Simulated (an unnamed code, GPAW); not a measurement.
## Optical response of a layer of SnPbSe2 (model structure)

Wanted: the polarisability per area and the absorbance of a SnPbSe2 (model structure) sheet. The cell was made here by substitution or stacking, whether or not such a phase is known. The cell is first relaxed with the unnamed code.

Calculated with GPAW 26.7.0; DFT, revPBE, plane-wave PAW (GPAW data sets), scalar-relativistic, RPA, optical limit.

### Step 1. Set-up

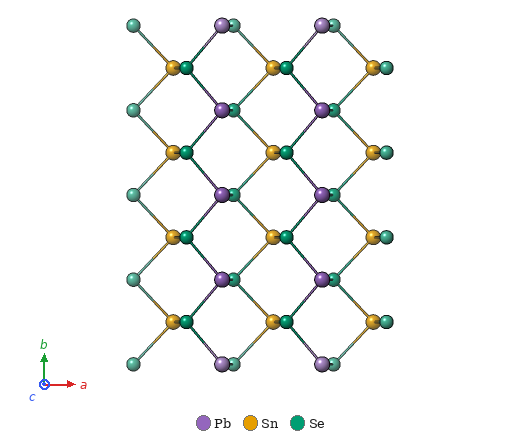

The cell as given, from above (lead purple, tin orange, selenium teal). 2×3×1 cells are drawn. Some periodic images of atoms are drawn too.

The cell holds 4 atoms: 1 Pb, 1 Sn and 2 Se. Cell: a = 4.896 Å, b = 4.145 Å, c = 29.892 Å, α = 90.0°, β = 90.0°, γ = 90.0°. All Ge replaced by Pb in a single layer of SnGeSe2. Vacuum lies along c. The height across the vacuum is the one that the program set for its solve, not the one typed.

### Step 2. Relaxation

Spectra hang on bond lengths, so the cell is first brought to its minimum.

This step: DFT, revPBE, plane-wave PAW, default files, scalar-relativistic, relaxation (unnamed code).

Contents of input.yaml:

```yaml
crystal:
  lattice:
    - [4.89636634, 0.0, 0.0]
    - [0.0, 4.14531651, 0.0]
    - [0.0, 0.0, 18.90971978]
  atoms:
    - { symbol: Pb, position: [0.48898564, 0.5, 0.58054502] }
    - { symbol: Sn, position: [0.0, 0.0, 0.41945498] }
    - { symbol: Se, position: [0.13241914, 0.0, 0.57037869] }
    - { symbol: Se, position: [0.6019789, 0.5, 0.44323649] }
  periodic: [true, true, false]
kpoints:
  mp_grid: { grid: [5, 6, 1] }
scf:
  occupations: { method: fermi_dirac, width: 0.05 }
hamiltonian:
  xc: revpbe
output:
  forces: true
  stress: true
relax:
  f_tol: 0.02
  max_steps: 50
  cell: {}
```

Command:

```sh
$ dft run input.yaml --threads 1 --pin off --max-ram 4096MiB --backend cpu --events-out ev --progress --plain --runs-dir out
```

Numbers of over 12 decimals in the logs are rounded to 6 here.

Log:

```text
Warning: crystal.periodic: the lattice vector that does not repeat stood 0.000° off the slab's normal, 18.910 Å along it as the deck builds it. The run solves the slab on a vector along the normal, 29.892 Å long, with every atom where it was (on the deck's vector they left 15.86 Å outside them, and the widest stretch free of ions among them is 2.40 Å). A fractional position that the run reports is one of the run's ce [...]
crystal.periodic: the lattice vector that does not repeat stood 0.000° off the slab's normal, 18.910 Å along it as the deck builds it. The run solves the slab on a vector along the normal, 29.892 Å long, with every atom where it was (on the deck's vector they left 15.86 Å outside them, and the widest stretch free of ions among them is 2.40 Å). A fractional position that the run reports is one of the run's cell, which [...]
Engine: dft, aarch64-unknown-linux-gnu
Pseudopotentials: kind: paw
Pseudopotential: Pb, paw, valence charge 14, recommended cutoff 420 eV (normal), Pb.paw
Pseudopotential: Sn, paw, valence charge 14, recommended cutoff 420 eV (normal), Sn.paw
Pseudopotential: Se, paw, valence charge 16, recommended cutoff 420 eV (normal), Se.paw
Functional definition: revPBE
  parameter kappa = 1.245
  parameter beta = 0.066725
  exchange = pbe_x(kappa = kappa, mu = beta*pi^2/3)
  correlation = pbe_c(beta = beta)
Crystal: 4 atoms, lattice volume = 606.724 Å³
Basis set: ecut = 420 eV, 11835 PW (Γ), exchange–correlation on 72×60×400 points (8 copies of the dense FFT grid, shifted against one another)
Bands: 36, of which v1, the nominal top of the filled ones, is band 30 counted from 1 (29 counted from 0)
Symmetry: 2 space group operations
Space group: Pm (ITA 6), of the structure as read, at distance tolerance 8.5e-5 Å
k-points: 12 of 30 (time reversal used)
Non-local potential: Pb, projectors of the file, l = 0: 2, l = 1: 2, l = 2: 2, l = 3: 2
Non-local potential: Sn, projectors of the file, l = 0: 2, l = 1: 2, l = 2: 2, l = 3: 2
Non-local potential: Se, projectors of the file, l = 0: 2, l = 1: 2, l = 2: 3, l = 3: 1
PAW form: soft (Blöchl's): semilocal exchange-correlation on the pseudo side does not see the compensation charge
PAW frozen core: Pb, regenerated for the run's functional, and the local potential with it (the file was generated under x = pbe(κ = 0.804, μ = 0.219515), c = pbe(β = 0.066725))
PAW frozen core: Sn, regenerated for the run's functional, and the local potential with it (the file was generated under x = pbe(κ = 0.804, μ = 0.219515), c = pbe(β = 0.066725))
PAW frozen core: Se, regenerated for the run's functional, and the local potential with it (the file was generated under x = pbe(κ = 0.804, μ = 0.219515), c = pbe(β = 0.066725))
PAW one-centre angular grid: Pb, 590 points (default); XC on 64 Gauss nodes
PAW one-centre angular grid: Sn, 590 points (default); XC on 64 Gauss nodes
PAW one-centre angular grid: Se, 590 points (default); XC on 64 Gauss nodes
Initial density: superposition of atomic densities (neutral atoms: chi_scale 0, normalization atom), corrected by the library's trained network
Initial wavefunctions: pseudopotential atomic-orbital guess
Functional: x = revpbe(κ = 1.245, μ = 0.219515), c = pbe(β = 0.066725)
SCF iter   1: F=—  HF=-28895.845755 eV  |F-HF|=—  |Δ(HF+E_count)|=         —  Δρ=1.20e-3  dr2=1.63e-2  ethr=1.77e-3  ⟨swp⟩=11.2  Hψ=2360  notcnv=0
preconditioner: auto → Resta (q_TF=auto, 1.855 Å⁻¹)  ε∞=1.5  [insulator: Δε(μ)=1.241 eV  Ē_g=12.072 eV  σ=0.050 eV  W_gap=1.00  n_scr=64 (ndim 8)  ℏωp=8.3 eV  f_vac=0.764  D(μ)=0.00/eV (n_scr^D=0)  ε∞_Penn≈1.5  vacuum switching on, ρ_ref=1.1e-2 e/Å³]
SCF iter   2: F=—  HF=-28895.845056 eV  |F-HF|=—  |Δ(HF+E_count)|=   6.98e-4  Δρ=6.46e-4  dr2=1.93e-2  ethr=2.71e-5  ⟨swp⟩=3.5  Hψ=1029  notcnv=0  defer=14
SCF iter   3: F=—  HF=-28895.843998 eV  |F-HF|=—  |Δ(HF+E_count)|=   1.06e-3  Δρ=4.27e-4  dr2=9.08e-3  ethr=2.71e-5  ⟨swp⟩=2.5  Hψ=554  notcnv=0  defer=14
SCF iter   4: F=—  HF=-28895.843354 eV  |F-HF|=—  |Δ(HF+E_count)|=   6.44e-4  Δρ=2.41e-4  dr2=7.91e-4  ethr=1.51e-5  ⟨swp⟩=2.6  Hψ=493  notcnv=0  defer=14
SCF iter   5: F=—  HF=-28895.843439 eV  |F-HF|=—  |Δ(HF+E_count)|=   8.49e-5  Δρ=1.02e-4  dr2=1.02e-4  ethr=1.32e-6  ⟨swp⟩=2.2  Hψ=556  notcnv=0  defer=14
SCF iter   6: F=—  HF=-28895.843483 eV  |F-HF|=—  |Δ(HF+E_count)|=   4.43e-5  Δρ=2.58e-5  dr2=4.40e-6  ethr=1.71e-7  ⟨swp⟩=2.8  Hψ=678  notcnv=0  defer=14
SCF iter   7: F=—  HF=-28895.843463 eV  |F-HF|=—  |Δ(HF+E_count)|=   2.00e-5  Δρ=7.39e-6  dr2=5.41e-7  ethr=7.34e-9  ⟨swp⟩=3.3  Hψ=829  notcnv=0  defer=14
SCF iter   8: F=-28895.843464 eV  HF=-28895.843464 eV  |F-HF|=7.15e-8  |Δ(HF+E_count)|=   4.38e-7  Δρ=2.65e-6  dr2=3.95e-8  ethr=1.67e-10  ⟨swp⟩=6.9  Hψ=1902  notcnv=0
SCF 1 converged in 8 iterations: F = -28895.843464 eV  dr2 = 3.95e-8
  greatest PAW one-centre occupation: 1.000 electrons in one spin orbital (limit 2), on the Se atom at site 2 (counted from 0), in its partial waves of l = 2
relax step   1: F+E_penalty+E_count = -28895.84346361 eV  Δ(F+E_penalty+E_count) = +0.000e0 eV  max|allowed force component| = 1.546e0 eV/Å  Δτ_max = 0.0000 Å  P = +1.651 N/m  Ω = 606.724 Å³  fix = [c, alpha, beta]  reactions: c +0.000 N/m; beta -0.000 N/m/rad  (8 SCF iters, dr2 threshold 1.00e-7 eV, accepted)
Crystal: 4 atoms, lattice volume = 611.440 Å³
Basis set: ecut = 420 eV, 11907 PW (Γ), exchange–correlation on 72×60×400 points (8 copies of the dense FFT grid, shifted against one another)
Initial density: handed on by an earlier stage of this run
Initial wavefunctions: those handed on with the density
iter 1 solved again at ethr=1.91e-3 eV; its pass at ethr=3.10e-3 eV (dr2=1.15e0 eV) is discarded
SCF iter   1: F=—  HF=-28896.329746 eV  |F-HF|=—  |Δ(HF+E_count)|=         —  Δρ=4.15e-3  dr2=1.15e0  ethr=1.91e-3  ⟨swp⟩=1.6  Hψ=2493  notcnv=0
preconditioner: auto → Resta (q_TF=auto, 1.853 Å⁻¹)  ε∞=1.5  [insulator: Δε(μ)=1.456 eV  Ē_g=11.878 eV  σ=0.050 eV  W_gap=1.00  n_scr=64 (ndim 8)  ℏωp=8.2 eV  f_vac=0.764  D(μ)=0.00/eV (n_scr^D=0)  ε∞_Penn≈1.5  vacuum switching on, ρ_ref=1.0e-2 e/Å³]
SCF iter   2: F=—  HF=-28896.597298 eV  |F-HF|=—  |Δ(HF+E_count)|=   2.68e-1  Δρ=6.47e-3  dr2=4.45e0  ethr=1.91e-3  ⟨swp⟩=5.8  Hψ=1252  notcnv=0  defer=13  recentre
preconditioner: auto → LDOS  [insulator: Δε(μ)=0.195 eV  Ē_g=7.878 eV  σ=0.050 eV  W_gap=0.73  n_scr=64 (ndim 8)  ℏωp=6.7 eV  f_vac=0.764  D(μ)=0.45/eV (n_scr^D=2)  ε∞_Penn≈1.7  β→1.0]
SCF iter   3: F=—  HF=-28896.192296 eV  |F-HF|=—  |Δ(HF+E_count)|=   4.05e-1  Δρ=2.00e-3  dr2=2.16e-1  ethr=1.91e-3  ⟨swp⟩=4.6  Hψ=776  notcnv=0  defer=9
[...]
relax step   4: F+E_penalty+E_count = -28896.24844064 eV  Δ(F+E_penalty+E_count) = -1.453e-2 eV  max|allowed force component| = 8.309e-2 eV/Å  Δτ_max = 0.0511 Å  P = +0.063 N/m  Ω = 616.997 Å³  energy of the carried Pulay correction = -2.311e-4 eV  fix = [c, alpha, beta]  reactions: c -0.000 N/m; beta +0.000 N/m/rad  (7 SCF iters, dr2 threshold 4.00e-7 eV, accepted)
[...]
relax step   5: F+E_penalty+E_count = -28896.25535577 eV  Δ(F+E_penalty+E_count) = -6.915e-3 eV  max|allowed force component| = 9.389e-2 eV/Å  Δτ_max = 0.0220 Å  P = -0.014 N/m  Ω = 615.982 Å³  energy of the carried Pulay correction = -2.085e-4 eV  fix = [c, alpha, beta]  reactions: c -0.000 N/m; beta +0.000 N/m/rad  (7 SCF iters, dr2 threshold 4.00e-7 eV, accepted)
[...]
relax step   6: F+E_penalty+E_count = -28896.27280039 eV  Δ(F+E_penalty+E_count) = -1.744e-2 eV  max|allowed force component| = 1.190e-1 eV/Å  Δτ_max = 0.0625 Å  P = -0.168 N/m  Ω = 607.218 Å³  energy of the carried Pulay correction = -1.119e-5 eV  fix = [c, alpha, beta]  reactions: c -0.000 N/m; beta +0.000 N/m/rad  (7 SCF iters, dr2 threshold 4.00e-7 eV, accepted)
[...]
relax step   7: F+E_penalty+E_count = -28896.28156252 eV  Δ(F+E_penalty+E_count) = -8.762e-3 eV  max|allowed force component| = 8.803e-2 eV/Å  Δτ_max = 0.0506 Å  P = +0.089 N/m  Ω = 593.764 Å³  energy of the carried Pulay correction = +2.973e-4 eV  fix = [c, alpha, beta]  reactions: c +0.000 N/m; beta -0.000 N/m/rad  (7 SCF iters, dr2 threshold 4.00e-7 eV, accepted)
[...]
relax step   8: F+E_penalty+E_count = -28896.28260816 eV  Δ(F+E_penalty+E_count) = -1.046e-3 eV  max|allowed force component| = 3.634e-2 eV/Å  Δτ_max = 0.0480 Å  P = -0.059 N/m  Ω = 593.775 Å³  energy of the carried Pulay correction = +2.970e-4 eV  fix = [c, alpha, beta]  reactions: c -0.000 N/m; beta +0.000 N/m/rad  (7 SCF iters, dr2 threshold 4.00e-7 eV, accepted)
[...]
relax step   9: F+E_penalty+E_count = -28896.28338336 eV  Δ(F+E_penalty+E_count) = -7.752e-4 eV  max|allowed force component| = 1.714e-2 eV/Å  Δτ_max = 0.0143 Å  P = -0.018 N/m  Ω = 592.477 Å³  energy of the carried Pulay correction = +3.271e-4 eV  fix = [c, alpha, beta]  reactions: c -0.000 N/m; beta +0.000 N/m/rad  (6 SCF iters, dr2 threshold 8.26e-8 eV, accepted)
Basis set: ecut = 420 eV, 11667 PW (Γ), exchange–correlation on 64×60×400 points (8 copies of the dense FFT grid, shifted against one another)
Initial wavefunctions: pseudopotential atomic-orbital guess (no wavefunctions were taken with the density)
iter 1 solved again at ethr=4.91e-7 eV; its pass at ethr=3.10e-3 eV (dr2=2.95e-4 eV) is discarded
SCF iter   1: F=—  HF=-28896.267921 eV  |F-HF|=—  |Δ(HF+E_count)|=         —  Δρ=2.13e-4  dr2=1.14e-5  ethr=4.91e-7  ⟨swp⟩=5.1  Hψ=3773  notcnv=0
preconditioner: auto → Resta (q_TF=auto, 1.863 Å⁻¹)  ε∞=1.5  [insulator: Δε(μ)=1.277 eV  Ē_g=12.123 eV  σ=0.050 eV  W_gap=1.00  n_scr=60 (ndim 8)  ℏωp=8.4 eV  f_vac=0.767  D(μ)=0.00/eV (n_scr^D=0)  ε∞_Penn≈1.5  vacuum switching on, ρ_ref=1.1e-2 e/Å³]
SCF iter   2: F=—  HF=-28896.278040 eV  |F-HF|=—  |Δ(HF+E_count)|=   1.01e-2  Δρ=1.07e-4  dr2=4.08e-6  ethr=1.91e-8  ⟨swp⟩=4.0  Hψ=925  notcnv=0
SCF iter   3: F=—  HF=-28896.281697 eV  |F-HF|=—  |Δ(HF+E_count)|=   3.66e-3  Δρ=5.24e-5  dr2=4.75e-6  ethr=6.80e-9  ⟨swp⟩=3.2  Hψ=699  notcnv=0
SCF iter   4: F=—  HF=-28896.282645 eV  |F-HF|=—  |Δ(HF+E_count)|=   9.48e-4  Δρ=3.12e-5  dr2=4.64e-6  ethr=6.80e-9  ⟨swp⟩=2.5  Hψ=560  notcnv=0  defer=1
SCF iter   5: F=—  HF=-28896.283089 eV  |F-HF|=—  |Δ(HF+E_count)|=   4.44e-4  Δρ=1.46e-5  dr2=1.54e-7  ethr=6.80e-9  ⟨swp⟩=2.5  Hψ=597  notcnv=0  defer=1
SCF iter   6: F=—  HF=-28896.283251 eV  |F-HF|=—  |Δ(HF+E_count)|=   1.62e-4  Δρ=3.46e-6  dr2=1.01e-8  ethr=2.57e-10  ⟨swp⟩=3.4  Hψ=726  notcnv=0  defer=1
SCF iter   7: F=—  HF=-28896.283267 eV  |F-HF|=—  |Δ(HF+E_count)|=   1.68e-5  Δρ=5.84e-7  dr2=1.73e-9  ethr=1.68e-11  ⟨swp⟩=3.7  Hψ=801  notcnv=0  defer=1
SCF iter   8: F=—  HF=-28896.283268 eV  |F-HF|=—  |Δ(HF+E_count)|=   1.02e-6  Δρ=1.40e-7  dr2=2.08e-10  ethr=2.88e-12  ⟨swp⟩=2.8  Hψ=717  notcnv=0  defer=1
SCF iter   9: F=—  HF=-28896.283269 eV  |F-HF|=—  |Δ(HF+E_count)|=   4.19e-8  Δρ=5.49e-8  dr2=2.91e-11  ethr=1.00e-12  ⟨swp⟩=2.6  Hψ=671  notcnv=0  defer=1
SCF iter  10: F=-28896.283269 eV  HF=-28896.283269 eV  |F-HF|=9.75e-10  |Δ(HF+E_count)|=   7.97e-9  Δρ=1.60e-8  dr2=2.33e-12  ethr=1.00e-12  ⟨swp⟩=9.3  Hψ=2347  notcnv=0
SCF 10 converged in 10 iterations: F = -28896.283269 eV  dr2 = 2.33e-12
relax step  10: F+E_penalty+E_count = -28896.28326851 eV  Δ(F+E_penalty+E_count) = +1.148e-4 eV  max|allowed force component| = 1.717e-2 eV/Å  Δτ_max = 0.0000 Å  P = -0.021 N/m  Ω = 592.477 Å³  fix = [c, alpha, beta]  reactions: c -0.000 N/m; beta +0.000 N/m/rad  stress off target by 3.31e-2 N/m on what of the cell is left free  SCF on the basis re-selected at this cell (its energy is not comparable with the rows above)  (10 SCF iters)
basis re-selected at this cell: Δ(F+E_penalty+E_count) = +1.148e-4 eV, ΔP = -0.003 N/m vs the last step (what re-selecting the basis moved, of the pressure what is left beyond the Pulay correction that the steps carried, after the strain that the cell walked since its last selection, with what the two solves' SCF thresholds leave and, on support functions, any second-order correction that the steps lacked; it is no measure of the basis error at this ecutwfc). The dense FFT grid was sized anew with the basis: this SCF ran on 32×30×200 points, the steps before it on 36×30×200, so part of this shift can come from that change (see relax.cell in the input reference). [rest of the remark cut]
SCF converged after 10 iterations
Free energy (F): -28896.283269 eV
Harris-Foulkes:  -28896.283269 eV  (|F-HF|=9.75e-10)
Internal energy: -28896.283268 eV  (E = F + TS)
E sigma→0 (E₀):  -28896.283268 eV
Entropy (-TS):   -0.000001 eV (-0.000 meV/atom)
Fermi energy:    -3.741591 eV
--- Per-component energies (eV) ---
  E_band       = -1676.834260
  E_kinetic    = 706.688347
  E_local      = -102232.343958  (includes V_loc(G=0)·N_el)
  E_nonlocal   = -877.599747
  E_hartree    = 50695.107791
  E_xc         = -812.407814
  E_vxc        = -422.669827  (∫ρ·V_xc dr)
  E_paw        = -18383.976690  (= ΣΔE_a)
  E_vpaw       = -241.123448  (= ΣTr[D̂ρ^β])
  E_aug_tail   = -0.001129  (compensation charges beyond the density's cutoff)
  E_ewald      = 42008.570436
  E_core_change = -0.320504  (= ΣΔE_core)
  E_smearing   = -0.000001  (= −TS)
  E_closure    = 0.000000  (closes the sum)
  Σ components = -28896.283269   (vs F -28896.283269, Δ=0.00e0)
--- Forces (eV/Å), atoms counted from 1 ---
  atom   1  Pb    -0.00057784     0.00000000     0.01112721
  atom   2  Sn    -0.00875070     0.00000000     0.00555020
  atom   3  Se     0.00051131     0.00000000     0.00049556
  atom   4  Se     0.00881727     0.00000000    -0.01717302
  max |Σ_I F_I| component: 4.26e-8 eV/Å
--- 2D stress c σ (N/m, compression-positive) ---
       -0.033076      -0.000000      -0.000000
       -0.000000      -0.008251       0.000000
       -0.000000       0.000000      -0.000000
  P = ½ c Tr σ = -0.0207 N/m
--- Relaxed structure (9 steps of the walk, 9 accepted, 1 SCFs on fresh bases) ---
  F+E_penalty+E_count = -28896.28326851 eV   max|allowed force component| = 1.717e-2 eV/Å   (the final SCF, on the basis selected at the relaxed cell)
  cell:  # Å, volume = 592.4766 Å³
    - [4.524105, 0, 0]
    - [0, 4.381055, 0]
    - [0, 0, 29.892335]
  atoms:
    - { symbol: Pb, position: [0.535768, 0.500000, 0.365359] }
    - { symbol: Sn, position: [0.017718, 0, 0.272493] }
    - { symbol: Se, position: [0.076054, 0, 0.364400] }
    - { symbol: Se, position: [0.593843, 0.500000, 0.271549] }
```

Elapsed: 3.7 min, on 1 thread of Arm Neoverse V1, shared host; peak memory 0.72 GiB.

With the open boundary the program solves in a cell lengthened to 29.9 Å along the normal; volumes below are of that cell.

Step by step:

| step | energy less that of the first step (eV) | largest force component (eV/Å) | volume (Å³) |
| --- | --- | --- | --- |
| 1 | 0.0000 | 1.5461 | 606.72 |
| 2 | -0.3230 | 0.6344 | 611.44 |
| 3 | -0.3904 | 0.1488 | 615.81 |
| 4 | -0.4050 | 0.0831 | 617.00 |
| 5 | -0.4119 | 0.0939 | 615.98 |
| 6 | -0.4293 | 0.1190 | 607.22 |
| 7 | -0.4381 | 0.0880 | 593.76 |
| 8 | -0.4391 | 0.0363 | 593.78 |
| 9 | -0.4399 | 0.0171 | 592.48 |
| 10* | -0.4398 | 0.0172 | 592.48 |

Relaxation steps marked * repeat the geometry before them on a plane-wave basis chosen anew for their cell, so energy and pressure can jump there.

The run keeps the 2 symmetry operations that it works with, so distortions that break them were not tested.

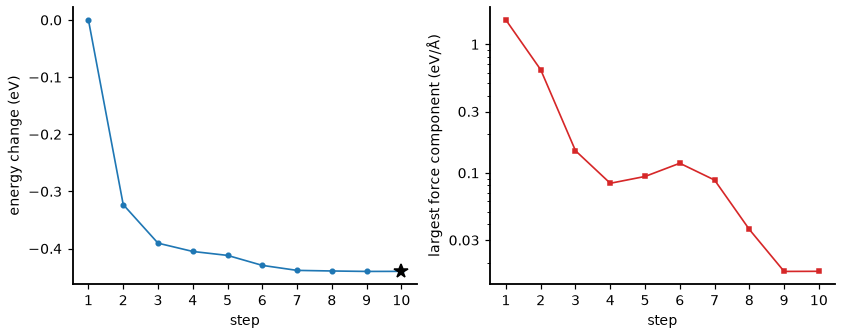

Energy and largest force along the relaxation. Stars mark steps on a basis chosen anew.

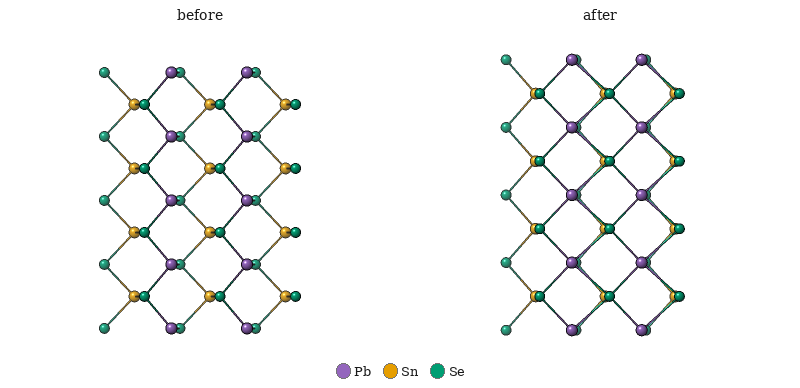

Before and after, at one scale.

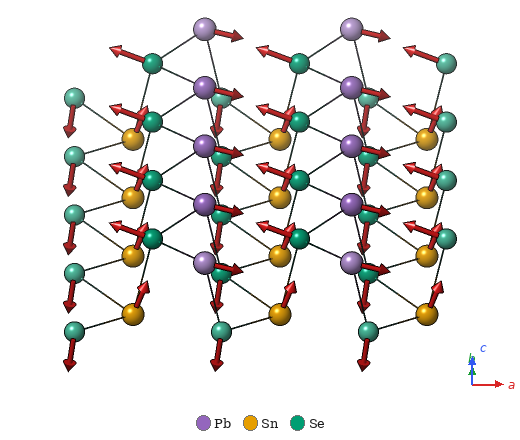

Displacements in the relaxation, exaggerated, measured against the changing cell; the longest in the cell stands for 0.28 Å. 2×3×1 cells are drawn. Some periodic images of atoms are drawn too.

| cell as run | before | after | change |
| --- | --- | --- | --- |
| a (Å) | 4.896 | 4.524 | -7.6 % |
| b (Å) | 4.145 | 4.381 | +5.7 % |

The atoms that moved most (Å, along periodic axes as changes of fractional coordinates times the final cell, across vacuum about the mean position):

| atom | dx | dy | dz | length |
| --- | --- | --- | --- | --- |
| Se3 | -0.255 | 0.000 | 0.107 | 0.277 |
| Se4 | -0.037 | 0.000 | -0.264 | 0.267 |
| Sn2 | 0.080 | 0.000 | 0.214 | 0.228 |
| Pb1 | 0.212 | 0.000 | -0.057 | 0.219 |

Final coordinates:

```
Pb Sn Se
1.0
     4.52410    0.00000    0.00000
     0.00000    4.38106    0.00000
     0.00000    0.00000   29.89234
Pb Sn Se
1 1 2
Direct
  0.53577 0.50000 0.36536
  0.01772 0.00000 0.27249
  0.07605 0.00000 0.36440
  0.59384 0.50000 0.27155
```

The relaxation ends with a largest force component of 0.017 eV/Å.

(Part 1 of 2 ends here.)

[Machine, clock and banner lines and Python warnings are left out of the logs.]

[Logs are printed without paths, hosts, clocks, repeated set-up lines and the standing remarks that a program may print on its own settings, such as how far it seeks lower states.]

[Hosts, paths, dates, database ids (printed as entryN), source tags and the programs' standing remarks are cut or masked in the printed files.]
